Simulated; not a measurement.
# CH4O2S2W: a spread of methods and bases

How do the results and run time of CH4O2S2W respond when the settings are drawn wide?

Program: an electronic-structure code, Gaussian basis. Level of theory: the settings change from run to run. These are calculated values, not measurements.

## (1) The geometry

The structure was relaxed beforehand with PBE0-D4 in a triple-zeta def2 set. W takes a core potential in def2 sets; no spin-orbit term is included.

SMILES `C[O][W]([OH])(=[S])=[S]`, 10 atoms, charge 0, spin multiplicity 1.

Atoms are counted from 1 here; the program's logs count them from 0.

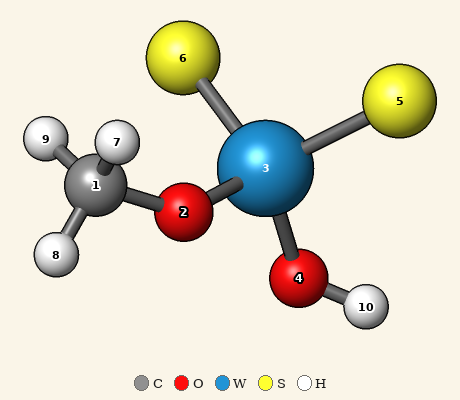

The structure; carbon grey, oxygen red, tungsten blue, sulfur yellow, hydrogen white; atoms are numbered from 1 in the order of the file.

## (2) r2SCAN0/def2-TZVPP

This run has D3(BJ) dispersion, the search for lower states set to light.

The input, in.yaml:

```yaml
crystal:
  periodic: [false, false, false]
  atoms:
    - {symbol: C, position_ang: [0.727168, -1.656821, 0.625181]}
    - {symbol: O, position_ang: [0.446340, -0.555880, -0.204411]}
    - {symbol: W, position_ang: [-0.397148, 1.079782, -0.189571]}
    - {symbol: O, position_ang: [-1.404929, 1.291712, -1.756333]}
    - {symbol: S, position_ang: [1.061576, 2.623250, -0.025840]}
    - {symbol: S, position_ang: [-1.686546, 1.138246, 1.502247]}
    - {symbol: H, position_ang: [1.709946, -1.522922, 1.083068]}
    - {symbol: H, position_ang: [0.733610, -2.559441, 0.011359]}
    - {symbol: H, position_ang: [-0.032438, -1.744624, 1.406259]}
    - {symbol: H, position_ang: [-1.157589, 1.906686, -2.451959]}
basis:
  gaussian: {orbitals: def2-TZVPP}
hamiltonian: {xc: {name: r2SCAN0}, dispersion: d3bj}
scf: {lower_state_search: light}
```

Started as:

```
$ dft run in.yaml --threads 4 --pin off --events-out ev --progress --plain --max-ram 11315MiB
```

Standard output:

```text
Warning: the engine holds no damping parameters fitted to this dispersion correction and functional, so the run takes those fitted to r2scan0 beside the three-body term, which d3bj leaves out (hamiltonian.dispersion, under Limitations)
Functional definition: r2SCAN0
  name "r2SCAN0"
  cite "Bursch, Neugebauer, Ehlert & Grimme, J. Chem. Phys. 156, 134105 (2022) doi:10.1063/5.0086040"
  cite "Furness, Kaplan, Ning, Perdew & Sun, J. Phys. Chem. Lett. 11, 8208 (2020) doi:10.1021/acs.jpclett.0c02405"
  cite "Furness, Kaplan, Ning, Perdew & Sun, J. Phys. Chem. Lett. 11, 9248 (2020) doi:10.1021/acs.jpclett.0c03077"
  parent r2scan
  parameter a = 0.25
  parameter k0 = 0.174
  parameter k1 = 0.065
  parameter a1 = 4.9479
  exchange = (1 - a)*r2scan_x(k0 = k0, k1 = k1, a1 = a1) + a*exact_x
  correlation = r2scan_c
1748 factors; their error is unknown
mean field evaluation 1: about -28686.1994 eV, gradient 7.2e1 eV
mean field evaluation 2: about -28649.5087 eV, gradient 1.6e2 eV
mean field evaluation 4: about -28694.1800 eV, gradient 2.1e1 eV
mean field evaluation 8: about -28695.2170 eV, gradient 1.5e-1 eV
mean field evaluation 16: about -28695.2465 eV, gradient 6.8e-4 eV
mean field -28695.24653780 eV, -1054.5308599274 hartree, gradient 2.6e-5 eV, S^2 0.000000; 0 other end points of the search recorded, 0 dependent functions left out
reference -28695.24654795 eV, -1054.5308603005 hartree; 36, 36 occupied and 253, 253 virtual orbitals, 1748 factors
Total energy: -28695.35798019 eV, -1054.5349553598 hartree
```

It took 15 s on 4 threads of Arm Neoverse N1, shared host; peak memory 0.79 GiB.

## (3) LC-wPBE/def2-SVPD

Set apart from the defaults: charge -1, multiplicity 2, atoms shaken by 0.08 Å, high accuracy, the search for lower states set to full.

The input, in.yaml:

```yaml
crystal:
  periodic: [false, false, false]
  atoms:
    - {symbol: C, position_ang: [0.788644, -1.748395, 0.652965]}
    - {symbol: O, position_ang: [0.513727, -0.672775, -0.183545]}
    - {symbol: W, position_ang: [-0.382671, 1.011305, -0.283567]}
    - {symbol: O, position_ang: [-1.318468, 1.383368, -1.895096]}
    - {symbol: S, position_ang: [1.097772, 2.632652, -0.117543]}
    - {symbol: S, position_ang: [-1.636492, 1.084522, 1.589504]}
    - {symbol: H, position_ang: [1.827218, -1.529462, 1.063773]}
    - {symbol: H, position_ang: [0.618747, -2.608643, 0.024657]}
    - {symbol: H, position_ang: [-0.145602, -1.769333, 1.359865]}
    - {symbol: H, position_ang: [-1.173710, 1.954380, -2.473271]}
basis:
  gaussian: {orbitals: def2-SVPD}
total_charge: -1
magnetization: {spin_polarized: true, initial_magnetization: 1}
hamiltonian: {xc: {name: LC-wPBE}}
accuracy: high
scf: {lower_state_search: full}
output: {forces: true}
```

Same command.

Standard output, shortened:

```text
Functional definition: LC-wPBE
  name "LC-wPBE"
  cite "Vydrov & Scuseria, J. Chem. Phys. 125, 234109 (2006) doi:10.1063/1.2409292"
  cite "Heyd & Scuseria, J. Chem. Phys. 120, 7274 (2004) doi:10.1063/1.1668634"
  cite "Ernzerhof & Perdew, J. Chem. Phys. 109, 3313 (1998) doi:10.1063/1.476928"
  cite "Perdew, Burke & Ernzerhof, Phys. Rev. Lett. 77, 3865 (1996) doi:10.1103/PhysRevLett.77.3865"
  parent pbe
[...]
3673 factors; integrals over basis functions are off by at most 3.7e-9 eV
1083 factors; integrals over basis functions are off by at most 2.5e-9 eV
[...]
mean field -28677.87710249 eV, -1053.8925449534 hartree, gradient 8.1e-8 eV, S^2 0.760706; 11 other end points of the search recorded, 0 dependent functions left out
[...]
reference -28677.87710249 eV, -1053.8925449534 hartree; 37, 36 occupied and 150, 151 virtual orbitals, 3673 factors
Total energy: -28677.87710249 eV, -1053.8925449534 hartree
Atom 0 at     0.788644    -1.748395     0.652965 Å, force    -1.900695     1.740925     1.033688 eV/Å
Atom 1 at     0.513727    -0.672775    -0.183545 Å, force    -0.116115     1.126634    -1.145150 eV/Å
Atom 2 at    -0.382671     1.011305    -0.283567 Å, force     0.568860     0.446698     2.289221 eV/Å
Atom 3 at    -1.318468     1.383368    -1.895096 Å, force    -2.729139    -8.544007     7.777743 eV/Å
Atom 4 at     1.097772     2.632652    -0.117543 Å, force    -0.200348    -0.699951    -0.196061 eV/Å
Atom 5 at    -1.636492     1.084522     1.589504 Å, force     0.431961    -0.181096    -1.504750 eV/Å
Atom 6 at     1.827218    -1.529462     1.063773 Å, force    -1.237592    -1.094946     0.105904 eV/Å
Atom 7 at     0.618747    -2.608643     0.024657 Å, force     0.875413    -1.090517    -0.161966 eV/Å
Atom 8 at    -0.145602    -1.769333     1.359865 Å, force     2.186350    -0.128453    -0.123420 eV/Å
Atom 9 at    -1.173710     1.954380    -2.473271 Å, force     2.121306     8.424714    -8.075209 eV/Å
Dipole moment:     0.126439    -0.772874    -0.772418 e Å
```

Wall time 2.2 min (4 threads of Arm Neoverse N1, shared host); peak memory 1.6 GiB.

Largest force 11.872 eV/Å, ⟨S²⟩ 0.761.

## (4) SVWN5/def2-SVPD

Set apart from the defaults: coordinates scaled by 0.96, high accuracy.

The input, in.yaml:

```yaml
crystal:
  periodic: [false, false, false]
  atoms:
    - {symbol: C, position_ang: [0.698081, -1.590548, 0.600174]}
    - {symbol: O, position_ang: [0.428486, -0.533645, -0.196235]}
    - {symbol: W, position_ang: [-0.381262, 1.036591, -0.181988]}
    - {symbol: O, position_ang: [-1.348732, 1.240043, -1.686079]}
    - {symbol: S, position_ang: [1.019113, 2.518320, -0.024806]}
    - {symbol: S, position_ang: [-1.619084, 1.092717, 1.442157]}
    - {symbol: H, position_ang: [1.641548, -1.462005, 1.039746]}
    - {symbol: H, position_ang: [0.704266, -2.457063, 0.010905]}
    - {symbol: H, position_ang: [-0.031141, -1.674839, 1.350008]}
    - {symbol: H, position_ang: [-1.111285, 1.830419, -2.353881]}
basis:
  gaussian: {orbitals: def2-SVPD}
hamiltonian: {xc: {name: SVWN5}}
accuracy: high
output: {forces: true}
```

Launched as before.

Standard output, shortened:

```text
Functional definition: SVWN5
  name "SVWN5"
  cite "Dirac, Proc. Camb. Phil. Soc. 26, 376 (1930) doi:10.1017/S0305004100016108"
  cite "Slater, Phys. Rev. 81, 385 (1951) doi:10.1103/PhysRev.81.385"
  cite "Vosko, Wilk & Nusair, Can. J. Phys. 58, 1200 (1980) doi:10.1139/p80-159"
[...]
3638 factors; integrals over basis functions are off by at most 3.4e-9 eV
[...]
mean field -28571.13474732 eV, -1049.9698357534 hartree, gradient 9.6e-9 eV, S^2 0.000000; 0 other end points of the search recorded, 0 dependent functions left out
[...]
reference -28571.13475223 eV, -1049.9698359337 hartree; 36, 36 occupied and 151, 151 virtual orbitals, 3638 factors
Total energy: -28571.13475223 eV, -1049.9698359337 hartree
Atom 0 at     0.698081    -1.590548     0.600174 Å, force     0.027286     0.275037    -0.456115 eV/Å
Atom 1 at     0.428486    -0.533645    -0.196235 Å, force     1.083002    -1.417708    -0.895159 eV/Å
Atom 2 at    -0.381262     1.036591    -0.181988 Å, force    -0.328157    -0.162659    -1.030809 eV/Å
Atom 3 at    -1.348732     1.240043    -1.686079 Å, force    -2.324616    -1.438865    -0.342558 eV/Å
Atom 4 at     1.019113     2.518320    -0.024806 Å, force     2.724819     2.880092     0.341426 eV/Å
Atom 5 at    -1.619084     1.092717     1.442157 Å, force    -2.363744     0.061906     3.206764 eV/Å
Atom 6 at     1.641548    -1.462005     1.039746 Å, force     2.129686     0.162965     1.062877 eV/Å
Atom 7 at     0.704266    -2.457063     0.010905 Å, force     0.055612    -2.073870    -1.200531 eV/Å
Atom 8 at    -0.031141    -1.674839     1.350008 Å, force    -1.627973    -0.251539     1.744430 eV/Å
Atom 9 at    -1.111285     1.830419    -2.353881 Å, force     0.624085     1.964642    -2.430325 eV/Å
Dipole moment:     0.153266    -0.504480    -0.370584 e Å
```

Run time: 16 s. Hardware: 4 threads of Arm Neoverse N1, shared host; peak memory 0.97 GiB.

Largest force 3.984 eV/Å, dipole 3.10 D.

## (5) SPW92/ANO-RCC-VTZP

Options: charge -1, multiplicity 2, restricted open-shell orbitals, atoms shaken by 0.15 Å, finite nuclei.

The input, in.yaml:

```yaml
crystal:
  periodic: [false, false, false]
  atoms:
    - {symbol: C, position_ang: [0.681752, -1.991260, 0.314933]}
    - {symbol: O, position_ang: [0.363610, -0.468011, -0.276843]}
    - {symbol: W, position_ang: [-0.597278, 0.946120, -0.624315]}
    - {symbol: O, position_ang: [-1.186744, 1.475704, -1.905919]}
    - {symbol: S, position_ang: [0.850060, 2.766565, 0.193883]}
    - {symbol: S, position_ang: [-1.619397, 1.276708, 1.433962]}
    - {symbol: H, position_ang: [1.787996, -1.313789, 0.987611]}
    - {symbol: H, position_ang: [0.423466, -2.292554, -0.078852]}
    - {symbol: H, position_ang: [0.107697, -1.851864, 1.307902]}
    - {symbol: H, position_ang: [-1.231412, 1.955939, -2.563105]}
basis:
  gaussian: {orbitals: ANO-RCC-VTZP, nuclear_model: gaussian}
total_charge: -1
magnetization: {spin_polarized: false, initial_magnetization: 1}
hamiltonian: {xc: {name: SPW92}}
```

Same command.

Standard output, shortened:

```text
Functional definition: SPW92
  name "SPW92"
  cite "Dirac, Proc. Camb. Phil. Soc. 26, 376 (1930) doi:10.1017/S0305004100016108"
  cite "Slater, Phys. Rev. 81, 385 (1951) doi:10.1103/PhysRev.81.385"
  cite "Perdew & Wang, Phys. Rev. B 45, 13244 (1992) doi:10.1103/PhysRevB.45.13244"
[...]
2525 factors; their error is unknown
[...]
mean field -465794.88263804 eV, -17117.6462098369 hartree, gradient 1.3e-5 eV, S^2 0.750000; 10 other end points of the search recorded, 0 dependent functions left out
reference -465794.88270749 eV, -17117.6462123889 hartree; 67, 66 occupied and 251, 252 virtual orbitals, 2525 factors
Total energy: -465794.88270749 eV, -17117.6462123889 hartree
Relativity: scalar
```

Run time: 2.1 min. Hardware: 4 threads of Arm Neoverse N1, shared host; peak memory 1.7 GiB.

[end of part 1 of 2]
